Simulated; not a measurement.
**Field-gradient calculation of MgMn₄Cr₂O₁₂ (part 1 of 3)**

System: MgMn₄Cr₂O₁₂ (C2, 19 atoms in the cell).
Method: DFT, PBE, plane-wave PAW, default files, scalar-relativistic, spin-polarised.

The structure derives from a Materials Project entry. It belongs to a series of runs on one base structure; here: antiparallel start moments. Figures and captions count atoms from 1; the log counts them from 0 in places.

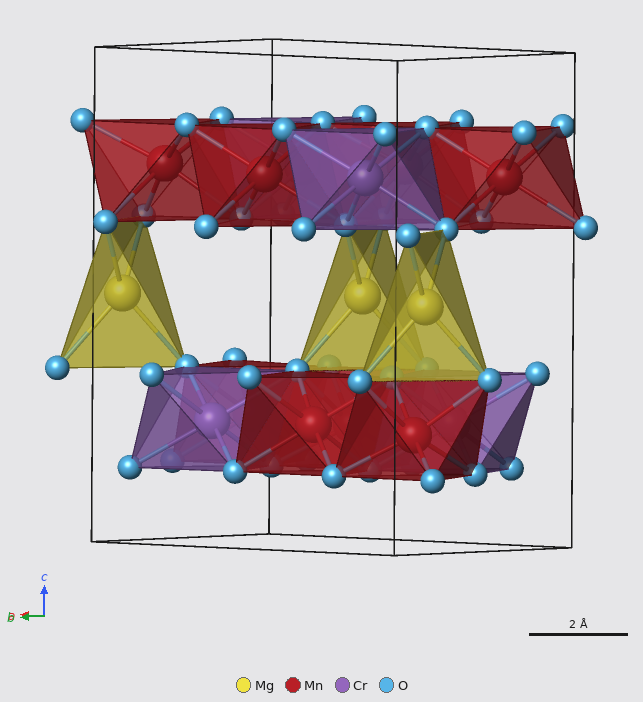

*The structure (polyhedral view of the cell 2 times as large as that of the calculation, set on its symmetry axes, seen at an oblique angle; polyhedra are completed across the faces of the cell). An atom can appear more than once, as a periodic image.*

### Input
```yaml
crystal:
  lattice:
    - [4.4263205696, -2.5433820888, 0.0]
    - [4.4263205696, 2.5433820888, 0.0]
    - [-0.1002111072, 0.0, 10.1438324298]
  atoms:
    - { symbol: Mg, position: [0.165813, 0.834187, 0.5] }
    - { symbol: Mn, position: [0.338405, 0.833201, 0.236928], spin: -3.0 }
    - { symbol: Mn, position: [0.166799, 0.661595, 0.763072], spin: 3.0 }
    - { symbol: Mn, position: [0.834643, 0.333364, 0.750786], spin: -3.0 }
    - { symbol: Mn, position: [0.666636, 0.165357, 0.249214], spin: 3.0 }
    - { symbol: Cr, position: [0.49908, 0.00072, 0.752331], spin: 3.0 }
    - { symbol: Cr, position: [0.99928, 0.50092, 0.247669], spin: -3.0 }
    - { symbol: O, position: [0.156225, 0.007552, 0.848273] }
    - { symbol: O, position: [0.855899, 0.988147, 0.64965] }
    - { symbol: O, position: [0.992448, 0.843775, 0.151727] }
    - { symbol: O, position: [0.333017, 0.520767, 0.3499] }
    - { symbol: O, position: [0.655677, 0.843446, 0.346033] }
    - { symbol: O, position: [0.836919, 0.656945, 0.847995] }
    - { symbol: O, position: [0.156554, 0.344323, 0.653967] }
    - { symbol: O, position: [0.479233, 0.666983, 0.6501] }
    - { symbol: O, position: [0.343055, 0.163081, 0.152005] }
    - { symbol: O, position: [0.662767, 0.49176, 0.152525] }
    - { symbol: O, position: [0.011853, 0.144101, 0.35035] }
    - { symbol: O, position: [0.50824, 0.337233, 0.847475] }
magnetization:
  spin_polarized: true
kpoints:
  mp_grid: { grid: [5, 5, 2] }
scf:
  occupations: { method: fermi_dirac, width: 0.02 }
hamiltonian:
  xc: pbe
  pseudopotentials: { kind: paw }
output:
  forces: true
  stress: true
  populations: true
  efg:
    quadrupole_moments_barn: { Mg: 0.1994, Mn: 0.33, Cr: -0.15, O: -0.02558 }
    contact_densities: true
  write_density: true
  write_potential: true
  elf: true
  volumetric_format: npy
```

Launch command:
```bash
dft run input.yaml --threads 2 --pin off --max-ram 5120MiB --backend cpu --events-out ev --progress --plain --runs-dir out
```

### Output
```
Engine: dft, x86_64-unknown-linux-gnu
Pseudopotentials: kind: paw
Pseudopotential: Mg, paw, valence charge 10, recommended cutoff 420 eV (normal), Mg.paw
Pseudopotential: Mn, paw, valence charge 15, recommended cutoff 420 eV (normal), Mn.paw
Pseudopotential: Cr, paw, valence charge 14, recommended cutoff 420 eV (normal), Cr.paw
Pseudopotential: O, paw, valence charge 6, recommended cutoff 420 eV (normal), O.paw
Functional definition: PBE
  parameter kappa = 0.804
  parameter beta = 0.06672455060314922
  exchange = pbe_x(kappa = kappa, mu = beta*pi^2/3)
  correlation = pbe_c(beta = beta)
Crystal: 19 atoms, lattice volume = 228.395 Å³
Basis set: ecut = 420 eV, 4473 PW (Γ), exchange–correlation on 72×72×144 points (8 copies of the dense FFT grid, shifted against one another)
Bands: 113, of which v1, the nominal top of the filled ones, is band 85 counted from 1 (84 counted from 0)
Symmetry: 1 space group operations
Space group: P1 (ITA 1), of the structure as read, at distance tolerance 6.1e-5 Å
Magnetic group: BNS 5.15 (UNI 22), of the structure as read, at distance tolerance 6.1e-5 Å
k-points: 26 of 50 (time reversal used)
Non-local potential: Mg, projectors of the file, l = 0: 3, l = 1: 2, l = 2: 1
Non-local potential: Mn, projectors of the file, l = 0: 3, l = 1: 2, l = 2: 3, l = 3: 1
Non-local potential: Cr, projectors of the file, l = 0: 3, l = 1: 2, l = 2: 3, l = 3: 1
Non-local potential: O, projectors of the file, l = 0: 2, l = 1: 2, l = 2: 1
PAW form: soft (Blöchl's): semilocal exchange-correlation on the pseudo side does not see the compensation charge
PAW one-centre angular grid: Mg, 110 points (default); XC on 64 Gauss nodes
PAW one-centre angular grid: Mn, 590 points (default); XC on 64 Gauss nodes
PAW one-centre angular grid: Cr, 590 points (default); XC on 64 Gauss nodes
PAW one-centre angular grid: O, 110 points (default); XC on 64 Gauss nodes
Initial density: superposition of atomic densities (chi_scale 0.1, normalization cell, long waves kept (reshape's long-wave potential 0.69 eV rms))
Starting moments: Σ|m| = 18 μB on 6 of 19 sites
Starting magnetic order: altermagnet, d-wave, bulk spin-momentum locking; spin-degenerate plane through Γ normal to [1 -1 0] of the run's lattice
Initial wavefunctions: pseudopotential atomic-orbital guess
Functional: x = pbe(κ = 0.804, μ = 0.2195149727645171), c = pbe(β = 0.06672455060314922)
SCF iter   1: F=—  HF=-31088.259926 eV  |F-HF|=—  |Δ(HF+E_count)|=         —  Δρ=5.99e-2 (↑5.99e-2 ↓5.98e-2)  dr2=3.29e1  dr2_m=1.68e0  M=0.000 μB ∫|m|=17.196 μB  β_m=0.30  ethr=3.10e-3  ⟨swp⟩=6.0  Hψ=19721  notcnv=0  defer=715
Mixer restart at iter 1: flushing history
preconditioner: auto → Resta (q_TF=auto, 2.597 Å⁻¹)  ε∞=7.6  [insulator: Δε(μ)=0.477 eV  Ē_g=10.238 eV  σ=0.020 eV  W_gap=1.00  n_scr=68 (ndim 8)  ℏωp=26.2 eV  f_vac=0.129  D(μ)=0.00/eV (n_scr^D=0)  ε∞_Penn≈7.6]
spin=Collinear: Resta preconditioning applied to the charge; magnetization (m = ρ↑ − ρ↓) channel mixes plain (no charge-response kernel on spin).
SCF iter   2: F=—  HF=-31089.683005 eV  |F-HF|=—  |Δ(HF+E_count)|=    1.42e0  Δρ=3.04e-2 (↑3.04e-2 ↓3.04e-2)  dr2=5.51e0  dr2_m=9.39e-1  M=-0.000 μB ∫|m|=17.683 μB  β_m=0.37  ethr=3.10e-3  ⟨swp⟩=3.0  Hψ=11856  notcnv=0  defer=936
SCF iter   3: F=—  HF=-31089.249520 eV  |F-HF|=—  |Δ(HF+E_count)|=   4.33e-1  Δρ=1.79e-2 (↑1.79e-2 ↓1.79e-2)  dr2=2.88e0  dr2_m=2.96e-1  M=-0.000 μB ∫|m|=17.679 μB  β_m=0.52  ethr=3.10e-3  ⟨swp⟩=2.0  Hψ=7008  notcnv=0  defer=936
SCF iter   4: F=—  HF=-31088.832402 eV  |F-HF|=—  |Δ(HF+E_count)|=   4.17e-1  Δρ=5.17e-3 (↑5.17e-3 ↓5.17e-3)  dr2=4.21e-1  dr2_m=1.94e-3  M=0.000 μB ∫|m|=17.754 μB  β_m=0.55  ethr=1.69e-3  ⟨swp⟩=3.4  Hψ=9982  notcnv=0  defer=936
SCF iter   5: F=—  HF=-31088.778906 eV  |F-HF|=—  |Δ(HF+E_count)|=   5.35e-2  Δρ=4.36e-3 (↑4.36e-3 ↓4.36e-3)  dr2=1.74e-1  dr2_m=5.11e-3  M=0.000 μB ∫|m|=17.778 μB  β_m=0.71  ethr=2.48e-4  ⟨swp⟩=2.2  Hψ=8128  notcnv=0  defer=936
SCF iter   6: F=—  HF=-31088.843256 eV  |F-HF|=—  |Δ(HF+E_count)|=   6.44e-2  Δρ=1.36e-3 (↑1.36e-3 ↓1.36e-3)  dr2=2.03e-2  dr2_m=1.23e-3  M=0.000 μB ∫|m|=17.807 μB  β_m=0.86  ethr=1.03e-4  ⟨swp⟩=2.5  Hψ=8721  notcnv=0  defer=936
SCF iter   7: F=—  HF=-31088.851782 eV  |F-HF|=—  |Δ(HF+E_count)|=   8.53e-3  Δρ=1.42e-3 (↑1.41e-3 ↓1.42e-3)  dr2=1.37e-2  dr2_m=7.28e-4  M=-0.000 μB ∫|m|=17.798 μB  β_m=0.79  ethr=1.20e-5  ⟨swp⟩=2.0  Hψ=10983  notcnv=0  defer=936
SCF iter   8: F=—  HF=-31088.853157 eV  |F-HF|=—  |Δ(HF+E_count)|=   1.37e-3  Δρ=7.15e-4 (↑7.15e-4 ↓7.15e-4)  dr2=4.61e-3  dr2_m=5.08e-5  M=-0.000 μB ∫|m|=17.799 μB  β_m=0.75  ethr=8.04e-6  ⟨swp⟩=2.6  Hψ=10150  notcnv=0  defer=952
SCF iter   9: F=—  HF=-31088.853478 eV  |F-HF|=—  |Δ(HF+E_count)|=   3.21e-4  Δρ=3.39e-4 (↑3.39e-4 ↓3.39e-4)  dr2=9.36e-4  dr2_m=4.90e-5  M=0.000 μB ∫|m|=17.797 μB  β_m=0.84  ethr=2.71e-6  ⟨swp⟩=2.3  Hψ=8512  notcnv=0  defer=952
SCF iter  10: F=—  HF=-31088.853689 eV  |F-HF|=—  |Δ(HF+E_count)|=   2.11e-4  Δρ=1.27e-4 (↑1.27e-4 ↓1.27e-4)  dr2=1.34e-4  dr2_m=4.20e-6  M=0.000 μB ∫|m|=17.799 μB  β_m=0.79  ethr=5.51e-7  ⟨swp⟩=2.1  Hψ=7998  notcnv=0  defer=952
SCF iter  11: F=—  HF=-31088.853719 eV  |F-HF|=—  |Δ(HF+E_count)|=   2.95e-5  Δρ=9.32e-5 (↑9.32e-5 ↓9.32e-5)  dr2=5.44e-5  dr2_m=4.86e-6  M=0.000 μB ∫|m|=17.800 μB  β_m=0.68  ethr=7.87e-8  ⟨swp⟩=2.0  Hψ=9932  notcnv=0  defer=952
SCF iter  12: F=—  HF=-31088.853704 eV  |F-HF|=—  |Δ(HF+E_count)|=   1.51e-5  Δρ=3.77e-5 (↑3.77e-5 ↓3.77e-5)  dr2=1.05e-5  dr2_m=5.52e-7  M=-0.000 μB ∫|m|=17.800 μB  β_m=0.84  ethr=3.20e-8  ⟨swp⟩=2.0  Hψ=6044  notcnv=0  defer=952
SCF iter  13: F=—  HF=-31088.853707 eV  |F-HF|=—  |Δ(HF+E_count)|=   3.21e-6  Δρ=1.55e-5 (↑1.55e-5 ↓1.55e-5)  dr2=2.22e-6  dr2_m=4.93e-8  M=0.000 μB ∫|m|=17.800 μB  β_m=0.74  ethr=6.18e-9  ⟨swp⟩=2.0  Hψ=9701  notcnv=0  defer=952
SCF iter  14: F=—  HF=-31088.853707 eV  |F-HF|=—  |Δ(HF+E_count)|=   1.85e-7  Δρ=5.56e-6 (↑5.56e-6 ↓5.55e-6)  dr2=2.78e-7  dr2_m=8.01e-9  M=0.000 μB ∫|m|=17.800 μB  β_m=0.78  ethr=1.31e-9  ⟨swp⟩=3.0  Hψ=8861  notcnv=0  defer=952
SCF iter  15: F=—  HF=-31088.853707 eV  |F-HF|=—  |Δ(HF+E_count)|=   6.06e-8  Δρ=2.83e-6 (↑2.83e-6 ↓2.83e-6)  dr2=8.53e-8  dr2_m=1.23e-9  M=0.000 μB ∫|m|=17.800 μB  β_m=0.75  ethr=1.64e-10  ⟨swp⟩=2.0  Hψ=9179  notcnv=0  defer=952
SCF iter  16: F=-31088.853707 eV  HF=-31088.853707 eV  |F-HF|=4.30e-8  |Δ(HF+E_count)|=   1.63e-8  Δρ=2.38e-6 (↑2.38e-6 ↓2.38e-6)  dr2=5.45e-8  dr2_m=7.47e-10  M=0.000 μB ∫|m|=17.800 μB  ethr=5.02e-11  ⟨swp⟩=16.0  Hψ=44239  notcnv=0
SCF 1 converged in 16 iterations: F = -31088.853707 eV  dr2 = 5.45e-8
  greatest PAW one-centre occupation: 1.000 electrons in one spin orbital (limit 2), on the Mg atom at site 0 (counted from 0), in its partial waves of l = 0
```

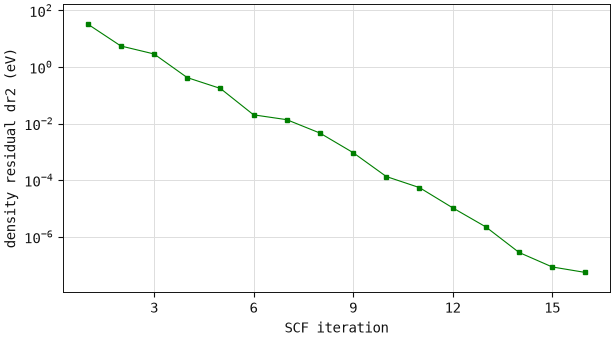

*Convergence of the self-consistent field: density residual dr2 against the SCF iteration.*

The residual falls at every step.

```
SCF converged after 16 iterations
Magnetization: 0.0000 μB (85.0000 up, 85.0000 down)
Absolute magnetization: 17.8634 μB (∫|ρ↑−ρ↓|, with the PAW one-centre terms)
Spin contamination: 8.6765 ħ² per cell (⟨S²⟩ above its minimum at these occupations)
Per-site moments (μB) at R_I (Å): [(-7.403185947340402e-11, 0.8447486350871813), (-2.5128402098832647, 0.7832188937635247), (2.5128401984649353, 0.7832188937635249), (-2.316072577158514, 0.7923772371900698), (2.3160726275197754, 0.7923772371900694), (2.26504588540025, 0.8184417820666186), (-2.2650459409425974, 0.8184417820666186), (-0.010150992917738147, 0.7923772371900698), (-0.001381131528859642, 0.8196742832600098), (0.010150997802711387, 0.7923772371900694), (0.006982649122364361, 0.8181780629323407), (0.006396088786605155, 0.803008053365391), (-0.0001685849872434199, 0.7874513645850172), (-0.006396083926883569, 0.8030080533653909), (-0.006982646705486533, 0.8181780629323404), (0.00016858853221741462, 0.7874513645850171), (-0.004069257255821301, 0.7832188937635247), (0.0013811329856527137, 0.8196742832600097), (0.004069253055684428, 0.7832188937635249)]
Free energy (F): -31088.853707 eV
Harris-Foulkes:  -31088.853707 eV  (|F-HF|=4.30e-8)
Internal energy: -31088.853707 eV  (E = F + TS)
E sigma→0 (E₀):  -31088.853707 eV
Fermi energy:    7.832684 eV
--- Per-component energies (eV) ---
  E_band       = -2512.744430
  E_kinetic    = 4037.657375
  E_local      = -22988.412121  (includes V_loc(G=0)·N_el)
  E_nonlocal   = 1783.556725
  E_hartree    = 9419.197415
  E_xc         = -1639.075911
  E_vxc        = -2092.701561  (∫ρ·V_xc dr)
  E_paw        = -9759.483541  (= ΣΔE_a)
  E_vpaw       = -2091.255665  (= ΣTr[D̂ρ^β])
  E_aug_tail   = 0.029601  (compensation charges beyond the density's cutoff)
  E_ewald      = -11942.323250
  E_smearing   = -0.000000  (= −TS)
  E_closure    = -0.000000  (closes the sum)
  Σ components = -31088.853707   (vs F -31088.853707, Δ=0.00e0)
--- Forces (eV/Å), atoms counted from 1 ---
  atom   1  Mg    -0.00000001    -0.01671110     0.00000020
  atom   2  Mn     0.13088007    -0.06943012    -0.36393590
  atom   3  Mn    -0.13087995    -0.06943018     0.36393552
  atom   4  Mn     0.13963630    -0.11359845     0.39081094
  atom   5  Mn    -0.13963642    -0.11359838    -0.39081139
  atom   6  Cr    -0.09612030     0.11123577     0.11744551
  atom   7  Cr     0.09612030     0.11123573    -0.11744592
  atom   8  O     -0.01287054     0.05655782    -0.67272424
  atom   9  O      0.03768387     0.05039503     0.28714088
  atom  10  O      0.01287063     0.05655777     0.67272455
  atom  11  O     -0.08661949    -0.02002572    -0.28419896
  atom  12  O      0.07040309    -0.02539473    -0.40868108
  atom  13  O      0.03562698    -0.08106406    -0.64716544
  atom  14  O     -0.07040308    -0.02539474     0.40868084
  atom  15  O      0.08661961    -0.02002566     0.28419884
  atom  16  O     -0.03562697    -0.08106406     0.64716593
  atom  17  O      0.00075522     0.09969010     0.62254917
  atom  18  O     -0.03768398     0.05039505    -0.28714101
  atom  19  O     -0.00075530     0.09969011    -0.62254887
  max |Σ_I F_I| component: 2.02e-5 eV/Å
--- Stress (GPa, compression-positive) ---
       -9.289954      -0.000000      -0.098042
        0.000000      -9.251206       0.000000
       -0.098045       0.000000      -3.790841
  P = ⅓ Tr σ = -7.4440 GPa (-74.440 kbar)
```

Timing: the run behind this (19 atoms in its input) took 4.9 min (wall time) on 2 threads of Intel Xeon at 2.5 GHz (Skylake/Cascade Lake), with a peak memory of 1.3 GiB. The host was shared, so the time is rough. The program was a development build.
